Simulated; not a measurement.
# 23Na NMR of paramagnetic Na2MnCl4

How far does Mn shift the 23Na and 35Cl resonances of Na2MnCl4 at 340 K?

Program: an electronic-structure code. Level of theory: DFT, PBEsol+U, plane-wave PAW, default files (PAW set soft_2), collinear spin, scalar-relativistic. Results are calculated unless marked as measured.

## Step 1: The structure

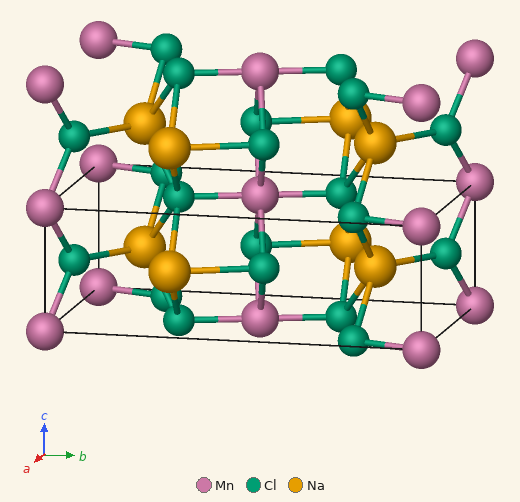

Start, viewed slightly off an axis; manganese pink, chlorine teal, sodium orange. 1×1×2 cells are drawn. Some periodic images of atoms are drawn too.

The cell is an entry of the Crystallography Open Database; it need not be the form that is stable at ambient conditions. The atoms were relaxed beforehand at this level of theory at fixed cell, with all moments parallel.

## Step 2: The ferromagnetic state

The hyperfine field is read from the state with all Mn moments parallel, which stands for the saturated paramagnet. A Hubbard U holds the open shell closer to the ion than the plain functional does, which changes how much spin reaches the ligands.

The input, input.yaml:

```yaml
crystal:
  lattice:
    - [6.93, 0.0, 0.0]
    - [0.0, 11.86, 0.0]
    - [0.0, 0.0, 3.86]
  atoms:
    - { symbol: Mn, position: [0.5, 0.5, 0.0], spin: 5.0 }
    - { symbol: Mn, position: [0.0, 0.0, 0.0], spin: 5.0 }
    - { symbol: Cl, position: [0.2623846648, 0.456290457, 0.5] }
    - { symbol: Cl, position: [0.7376153352, 0.543709543, 0.5] }
    - { symbol: Cl, position: [0.7623846648, 0.043709543, 0.5] }
    - { symbol: Cl, position: [0.2376153352, 0.956290457, 0.5] }
    - { symbol: Cl, position: [0.3766172946, 0.6978141037, 0.0] }
    - { symbol: Cl, position: [0.6233827054, 0.3021858963, 0.0] }
    - { symbol: Cl, position: [0.8766172946, 0.8021858963, 0.0] }
    - { symbol: Cl, position: [0.1233827054, 0.1978141037, 0.0] }
    - { symbol: Na, position: [0.0865738068, 0.6813395356, 0.5] }
    - { symbol: Na, position: [0.9134261932, 0.3186604644, 0.5] }
    - { symbol: Na, position: [0.5865738068, 0.8186604644, 0.5] }
    - { symbol: Na, position: [0.4134261932, 0.1813395356, 0.5] }
magnetization:
  spin_polarized: true
kpoints:
  mp_grid: { grid: [3, 2, 5] }
scf:
  lower_state_search: "off"
  occupations: { method: fermi_dirac, width: 0.02 }
hamiltonian:
  xc: pbesol
  hubbard: [{ species: Mn, l: d, u_eff: 3.9 }]
output:
  efg:
    contact_densities: true
    quadrupole_moments_barn: { Mn: 0.33, Cl: -0.08112, Na: 0.104 }
  forces: false
  write_density: true
  write_potential: true
  elf: true
  volumetric_format: npy
```

On the command line:

```bash
$ dft run input.yaml --threads 4 --pin off --max-ram 8192MiB --backend cpu --events-out ev --progress --plain --runs-dir out
```

Numbers of over 12 decimals in the logs are rounded to 6 here.

The log of the run:

```text
[a pick of lines, long numbers rounded; other set-up, energy and force rows are left out]
Functional definition: PBEsol
Crystal: 14 atoms, lattice volume = 317.253 Å³
Basis set: ecut = 420 eV, 6217 PW (Γ)
Symmetry: 8 space group operations
Magnetic group: BNS 55.353 (UNI 451), of the structure as read, at distance tolerance 6.8e-5 Å
k-points: 12 of 30
Functional: x = pbesol(κ = 0.804, μ = 0.123457), c = pbesol(β = 0.046)
SCF iter   1: F=—  HF=-22158.945741 eV  |F-HF|=—  |Δ(HF+E_count)|=         —  Δρ=1.05e-1 (↑5.39e-2 ↓1.05e-1)  dr2=9.12e1  dr2_m=2.36e0  M=8.815 μB ∫|m|=8.815 μB  β_m=0.30  ethr=3.10e-3  ⟨swp⟩=6.7  Hψ=7351  notcnv=0  defer=30
preconditioner: auto → Kerker (q_TF=auto, 2.327 Å⁻¹)  [metal: Δε(μ)=0.006 eV  Ē_g=10.366 eV  σ=0.020 eV  W_gap=0.08  n_scr=70 (ndim 8)  ℏωp=17.9 eV  f_vac=0.028  D(μ)=15.84/eV (n_scr^D=142)]
SCF iter   2: F=—  HF=-22148.751711 eV  |F-HF|=—  |Δ(HF+E_count)|=    1.02e1  Δρ=1.82e-2 (↑1.82e-2 ↓1.76e-2)  dr2=4.51e0  dr2_m=1.46e-2  M=10.000 μB ∫|m|=10.003 μB  β_m=0.30  ethr=3.10e-3  ⟨swp⟩=3.5  Hψ=4480  notcnv=0  defer=250
preconditioner: auto → Resta (q_TF=auto, 2.327 Å⁻¹)  ε∞=3.7  [insulator: Δε(μ)=3.183 eV  Ē_g=10.976 eV  σ=0.020 eV  W_gap=1.00  n_scr=70 (ndim 8)  ℏωp=17.9 eV  f_vac=0.028  D(μ)=0.00/eV (n_scr^D=0)  ε∞_Penn≈3.7]
SCF iter   3: F=—  HF=-22147.519360 eV  |F-HF|=—  |Δ(HF+E_count)|=    1.23e0  Δρ=1.16e-2 (↑1.16e-2 ↓1.08e-2)  dr2=2.11e0  dr2_m=1.16e-2  M=10.000 μB ∫|m|=10.005 μB  β_m=0.30  ethr=3.10e-3  ⟨swp⟩=2.6  Hψ=2767  notcnv=0  defer=252
SCF iter   4: F=—  HF=-22147.068809 eV  |F-HF|=—  |Δ(HF+E_count)|=   4.51e-1  Δρ=8.01e-3 (↑8.01e-3 ↓7.53e-3)  dr2=1.09e0  dr2_m=6.74e-3  M=10.000 μB ∫|m|=10.008 μB  β_m=0.65  ethr=1.73e-3  ⟨swp⟩=2.3  Hψ=2174  notcnv=0  defer=246
SCF iter   5: F=—  HF=-22146.688048 eV  |F-HF|=—  |Δ(HF+E_count)|=   3.81e-1  Δρ=1.57e-3 (↑1.57e-3 ↓1.53e-3)  dr2=6.75e-2  dr2_m=4.51e-4  M=10.000 μB ∫|m|=10.021 μB  β_m=0.77  ethr=8.91e-4  ⟨swp⟩=3.2  Hψ=3315  notcnv=0  defer=244
SCF iter   6: F=—  HF=-22146.677936 eV  |F-HF|=—  |Δ(HF+E_count)|=   1.01e-2  Δρ=1.63e-3 (↑1.63e-3 ↓7.36e-4)  dr2=1.62e-2  dr2_m=8.36e-4  M=10.000 μB ∫|m|=10.025 μB  β_m=0.71  ethr=5.54e-5  ⟨swp⟩=3.4  Hψ=3657  notcnv=0  defer=251
SCF iter   7: F=—  HF=-22146.676176 eV  |F-HF|=—  |Δ(HF+E_count)|=   1.76e-3  Δρ=4.67e-4 (↑4.67e-4 ↓3.12e-4)  dr2=2.03e-3  dr2_m=5.00e-5  M=10.000 μB ∫|m|=10.025 μB  β_m=0.78  ethr=1.32e-5  ⟨swp⟩=3.0  Hψ=3544  notcnv=0  defer=251
SCF iter   8: F=—  HF=-22146.677848 eV  |F-HF|=—  |Δ(HF+E_count)|=   1.67e-3  Δρ=1.40e-4 (↑1.40e-4 ↓1.23e-4)  dr2=3.74e-4  dr2_m=2.03e-6  M=10.000 μB ∫|m|=10.024 μB  β_m=0.89  ethr=1.66e-6  ⟨swp⟩=2.1  Hψ=2645  notcnv=0  defer=251
SCF iter   9: F=—  HF=-22146.678357 eV  |F-HF|=—  |Δ(HF+E_count)|=   5.09e-4  Δρ=4.85e-5 (↑4.85e-5 ↓3.05e-5)  dr2=2.48e-5  dr2_m=1.22e-6  M=10.000 μB ∫|m|=10.024 μB  β_m=0.94  ethr=3.07e-7  ⟨swp⟩=2.0  Hψ=3042  notcnv=0  defer=251
SCF iter  10: F=—  HF=-22146.678143 eV  |F-HF|=—  |Δ(HF+E_count)|=   2.15e-4  Δρ=2.07e-5 (↑2.07e-5 ↓1.64e-5)  dr2=4.61e-6  dr2_m=5.00e-8  M=10.000 μB ∫|m|=10.024 μB  β_m=0.97  ethr=2.03e-8  ⟨swp⟩=2.0  Hψ=3041  notcnv=0  defer=251
SCF iter  11: F=—  HF=-22146.678150 eV  |F-HF|=—  |Δ(HF+E_count)|=   6.94e-6  Δρ=7.73e-6 (↑7.73e-6 ↓2.57e-6)  dr2=2.46e-7  dr2_m=3.26e-8  M=10.000 μB ∫|m|=10.024 μB  β_m=0.99  ethr=3.78e-9  ⟨swp⟩=2.0  Hψ=2920  notcnv=0  defer=251
SCF iter  12: F=-22146.678150 eV  HF=-22146.678150 eV  |F-HF|=7.06e-9  |Δ(HF+E_count)|=   3.04e-7  Δρ=1.13e-6 (↑1.13e-6 ↓9.88e-7)  dr2=1.72e-8  dr2_m=1.12e-10  M=10.000 μB ∫|m|=10.024 μB  ethr=8.20e-11  ⟨swp⟩=12.6  Hψ=8736  notcnv=0
SCF 1 converged in 12 iterations: F = -22146.678150 eV  dr2 = 1.72e-8
SCF converged after 12 iterations
Magnetization: 10.0000 μB (66.0000 up, 56.0000 down)
Absolute magnetization: 10.0246 μB (∫|ρ↑−ρ↓|, with the PAW one-centre terms)
Per-site moments (μB) at R_I (Å): [(4.456122, 1.030025), (4.456122, 1.030025), (0.038507, 1.068142), (0.038507, 1.068142), (0.038507, 1.068142), (0.038507, 1.068142), (0.019871, 1.030025), (0.019871, 1.030025), (0.019871, 1.030025), (0.019871, 1.030025), (0.00184683, 1.152285), (0.00184683, 1.152285), (0.00184683, 1.152285), (0.00184683, 1.152285)]
Free energy (F): -22146.678150 eV
Fermi energy:    4.822809 eV
--- PAW observables at the nuclei: V_zz in 10²¹ V/m², potentials from the cell's mean, atoms counted from 1 ---
  atom   1  Mn V_zz =    -2.252563   η = 0.7176   by run symmetry: allowed   C_q = -17.9740 MHz
            electrostatic potential = -3022.615267 V   contact ρ = 87575.537871 e/Å³   contact ρ_s (e/Å³): all electrons -3.796406, valence +6.067366
  atom   2  Mn V_zz =    -2.252563   η = 0.7176   by run symmetry: allowed   C_q = -17.9740 MHz
            electrostatic potential = -3022.615267 V   contact ρ = 87575.537871 e/Å³   contact ρ_s (e/Å³): all electrons -3.796406, valence +6.067366
  atom   3  Cl V_zz =    -5.126661   η = 0.3676   by run symmetry: allowed   C_q = +10.0558 MHz
            electrostatic potential = -1773.222946 V   contact ρ = 24017.040986 e/Å³   contact ρ_s (e/Å³): all electrons +0.718421, valence +0.729329
  atom   4  Cl V_zz =    -5.126661   η = 0.3676   by run symmetry: allowed   C_q = +10.0558 MHz
            electrostatic potential = -1773.222946 V   contact ρ = 24017.040986 e/Å³   contact ρ_s (e/Å³): all electrons +0.718421, valence +0.729329
  atom   5  Cl V_zz =    -5.126661   η = 0.3676   by run symmetry: allowed   C_q = +10.0558 MHz
            electrostatic potential = -1773.222946 V   contact ρ = 24017.040986 e/Å³   contact ρ_s (e/Å³): all electrons +0.718421, valence +0.729329
  atom   6  Cl V_zz =    -5.126661   η = 0.3676   by run symmetry: allowed   C_q = +10.0558 MHz
            electrostatic potential = -1773.222946 V   contact ρ = 24017.040986 e/Å³   contact ρ_s (e/Å³): all electrons +0.718421, valence +0.729329
  atom   7  Cl V_zz =    +4.139722   η = 0.0892   by run symmetry: allowed   C_q = -8.1200 MHz
            electrostatic potential = -1773.344614 V   contact ρ = 24016.302363 e/Å³   contact ρ_s (e/Å³): all electrons +0.346452, valence +0.352769
  atom   8  Cl V_zz =    +4.139722   η = 0.0892   by run symmetry: allowed   C_q = -8.1200 MHz
            electrostatic potential = -1773.344614 V   contact ρ = 24016.302363 e/Å³   contact ρ_s (e/Å³): all electrons +0.346452, valence +0.352769
  atom   9  Cl V_zz =    +4.139722   η = 0.0892   by run symmetry: allowed   C_q = -8.1200 MHz
            electrostatic potential = -1773.344614 V   contact ρ = 24016.302363 e/Å³   contact ρ_s (e/Å³): all electrons +0.346452, valence +0.352769
  atom  10  Cl V_zz =    +4.139722   η = 0.0892   by run symmetry: allowed   C_q = -8.1200 MHz
            electrostatic potential = -1773.344614 V   contact ρ = 24016.302363 e/Å³   contact ρ_s (e/Å³): all electrons +0.346452, valence +0.352769
  atom  11  Na V_zz =    -0.399999   η = 0.9380   by run symmetry: allowed   C_q = -1.0059 MHz
            electrostatic potential = -975.885863 V   contact ρ = 5875.810982 e/Å³   contact ρ_s (e/Å³): all electrons +0.031659, valence +0.030696
  atom  12  Na V_zz =    -0.399999   η = 0.9380   by run symmetry: allowed   C_q = -1.0059 MHz
            electrostatic potential = -975.885863 V   contact ρ = 5875.810982 e/Å³   contact ρ_s (e/Å³): all electrons +0.031659, valence +0.030696
  atom  13  Na V_zz =    -0.399999   η = 0.9380   by run symmetry: allowed   C_q = -1.0059 MHz
            electrostatic potential = -975.885863 V   contact ρ = 5875.810982 e/Å³   contact ρ_s (e/Å³): all electrons +0.031659, valence +0.030696
  atom  14  Na V_zz =    -0.399999   η = 0.9380   by run symmetry: allowed   C_q = -1.0059 MHz
            electrostatic potential = -975.885863 V   contact ρ = 5875.810982 e/Å³   contact ρ_s (e/Å³): all electrons +0.031659, valence +0.030696
--- Band table (eV; the first three rows and the last of 24) ---
  k-point 0 ↑: bands = ["-77.3452", "-77.3452", "-46.7282", "-46.7282", "-46.7277", "-46.7277", "-46.2371", "-46.2371", "-46.2115", "-46.2115", "-46.1860", "-46.1860", "-18.8214", "-18.8205", "-18.8191", "-18.8167", "-18.8132", "-18.8132", "-18.8131", "-18.8118", "-18.8107", "-18.8106", "-18.7992", "-18.7984", "-11.2077", "-11.0256", "-10.7794", "-10.6641", "-10.5765", "-10.5659", "-10.5592", "-10.4723", "-1.6491", " [...]
  k-point 1 ↑: bands = ["-77.3452", "-77.3452", "-46.7280", "-46.7280", "-46.7276", "-46.7275", "-46.2370", "-46.2370", "-46.2123", "-46.2123", "-46.1859", "-46.1859", "-18.8215", "-18.8211", "-18.8202", "-18.8190", "-18.8175", "-18.8163", "-18.8162", "-18.8153", "-18.8114", "-18.8105", "-18.7984", "-18.7976", "-11.0903", "-10.9325", "-10.7227", "-10.6329", "-10.5728", "-10.5618", "-10.5419", "-10.4664", "-1.4627", " [...]
  k-point 2 ↑: bands = ["-77.3451", "-77.3451", "-46.7278", "-46.7278", "-46.7273", "-46.7273", "-46.2369", "-46.2369", "-46.2136", "-46.2136", "-46.1859", "-46.1859", "-18.8329", "-18.8327", "-18.8256", "-18.8254", "-18.8185", "-18.8168", "-18.8167", "-18.8144", "-18.8082", "-18.8079", "-18.7970", "-18.7963", "-10.8292", "-10.7534", "-10.6244", "-10.6196", "-10.5804", "-10.5692", "-10.5342", "-10.4561", "-1.4666", " [...]
  k-point 11 ↓: bands = ["-72.3771", "-72.3771", "-46.7269", "-46.7269", "-46.7266", "-46.7266", "-41.3489", "-41.3489", "-41.3275", "-41.3275", "-41.3014", "-41.3014", "-18.8300", "-18.8300", "-18.8264", "-18.8264", "-18.8169", "-18.8169", "-18.8146", "-18.8146", "-18.8040", "-18.8040", "-18.7983", "-18.7983", "-10.6908", "-10.6908", "-10.5240", "-10.5240", "-10.4959", "-10.4959", "-10.4417", "-10.4417", "-0.6066",  [...]
Occupation matrices written to <dir>
```

It took 18 s on 4 threads of Arm Neoverse V1, shared host; peak memory 1.2 GiB; 67 s of CPU time.

The cell holds 10.00 μB on 2 Mn, so S = 2.50. The contact field is B = (2μ₀/3) μB ρ_s, 7.769 T for 1 e/Å³, and A_iso = γB/(2πS) sums over all ions. The valence part leaves out the polarisation of the shells that the files keep in the core (H has none; for Li and Na most or all inner electrons count as valence):

| site | atom | atoms in cell | links to Mn | field (T) | valence part (T) | A_iso (MHz) |
| --- | --- | --- | --- | --- | --- | --- |
| Na | 11 | 4 | 6 Mn through links of 90 to 95° (4), 100 to 108° (4) and 130° (2) | 0.246 | 0.238 | 1.11 |
| Cl(1) | 3 | 4 | bonded to 2 Mn at 2.59 Å | 5.58 | 5.67 | 9.32 |
| Cl(2) | 7 | 4 | bonded to 1 Mn at 2.50 Å | 2.69 | 2.74 | 4.50 |

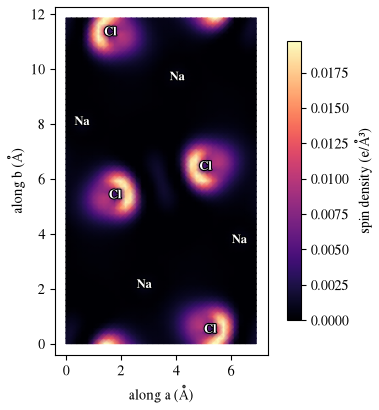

Spin density in the ab plane at fractional z = 0.500, with atoms of Cl and Na within 0.2 Å of it.

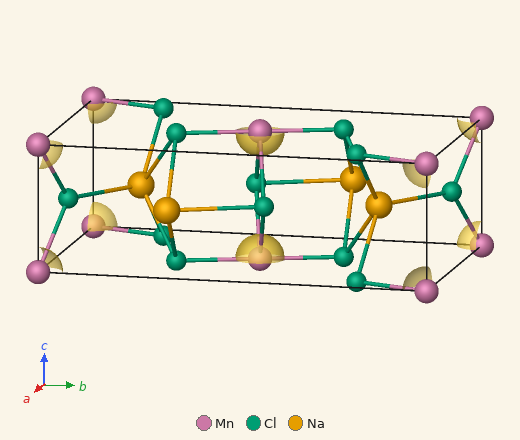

Surface of spin density = 0.59 e/Å³, which holds about 70 % of the integral of its size.

## Step 3: Reversing single moments

Above the ordering point the moments are not free: their couplings set the Weiss constant, which scales every shift. Reversing one ion measures these couplings, and shows at once how much of each shift that ion sends.

input.yaml: that of step 2 with these lines changed.

```diff
@@ -6,4 +6,4 @@
   atoms:
-    - { symbol: Mn, position: [0.5, 0.5, 0.0], spin: 5.0 }
-    - { symbol: Mn, position: [0.0, 0.0, 0.0], spin: 5.0 }
+    - { symbol: Mn, position: [0.5, 0.5, 0.0], spin: -4.5 }
+    - { symbol: Mn, position: [0.0, 0.0, 0.0], spin: 4.5 }
     - { symbol: Cl, position: [0.2623846648, 0.456290457, 0.5] }
@@ -35,5 +35 @@
   forces: false
-  write_density: true
-  write_potential: true
-  elf: true
-  volumetric_format: npy
```

The log of the run:

```text
[a pick of lines, long numbers rounded; other set-up, energy and force rows are left out]
[...]
atom   1  Mn V_zz =    -2.252566   η = 0.7176   by run symmetry: allowed   C_q = -17.9740 MHz
[...]
atom   2  Mn V_zz =    -2.252582   η = 0.7176   by run symmetry: allowed   C_q = -17.9742 MHz
[...]
atom   3  Cl V_zz =    -5.127485   η = 0.3675   by run symmetry: allowed   C_q = +10.0574 MHz
[...]
atom   4  Cl V_zz =    -5.127485   η = 0.3675   by run symmetry: allowed   C_q = +10.0574 MHz
[...]
atom   5  Cl V_zz =    -5.127577   η = 0.3675   by run symmetry: allowed   C_q = +10.0576 MHz
[...]
atom   6  Cl V_zz =    -5.127577   η = 0.3675   by run symmetry: allowed   C_q = +10.0576 MHz
[...]
atom   7  Cl V_zz =    +4.143136   η = 0.0889   by run symmetry: allowed   C_q = -8.1266 MHz
[...]
atom   8  Cl V_zz =    +4.143136   η = 0.0889   by run symmetry: allowed   C_q = -8.1266 MHz
[...]
atom   9  Cl V_zz =    +4.143240   η = 0.0889   by run symmetry: allowed   C_q = -8.1269 MHz
[...]
atom  10  Cl V_zz =    +4.143240   η = 0.0889   by run symmetry: allowed   C_q = -8.1269 MHz
[...]
atom  11  Na V_zz =    -0.399921   η = 0.9382   by run symmetry: allowed   C_q = -1.0057 MHz
[...]
atom  12  Na V_zz =    -0.399921   η = 0.9382   by run symmetry: allowed   C_q = -1.0057 MHz
[...]
atom  13  Na V_zz =    -0.399922   η = 0.9382   by run symmetry: allowed   C_q = -1.0057 MHz
[...]
atom  14  Na V_zz =    -0.399922   η = 0.9382   by run symmetry: allowed   C_q = -1.0057 MHz
[...]
Occupation matrices written to <dir>
```

It took 15 s on 4 threads; peak memory 1.2 GiB; 56 s of CPU time.

The parallel state has -22146.6781 eV at zero smearing. Each flip reverses one ion with all its periodic images. It gives an energy and, by half the change of the contact field, the share of that set of ions in each shift at 340 K (ppm; atoms of one site can get unlike shares):

| atom reversed | energy (eV) | change (meV) | Na | Cl(1) | Cl(2) |
| --- | --- | --- | --- | --- | --- |
| Mn1 | -22146.6789 | -0.8 | 312 / 822 | 398 / 25300 | 432 / 12000 |

In mean-field theory Θ = ΔE (S + 1) / (6 S k_B): Θ = -2 K. Couplings between an ion and its own images are missing, and in this cell images lie no farther than 1.2 times the shortest distance between magnetic ions, so couplings that may matter are lost and this Θ is not relied on. Θ = 0 is used for the shifts.

(Continued in part 2 of 2.)

[Logs are printed without paths, hosts, clocks, repeated set-up lines and the standing remarks that a program may print on its own settings, such as how far it seeks lower states.]

[Hosts, paths, dates, database ids (printed as entryN), source tags and the programs' standing remarks are cut or masked in the printed files.]
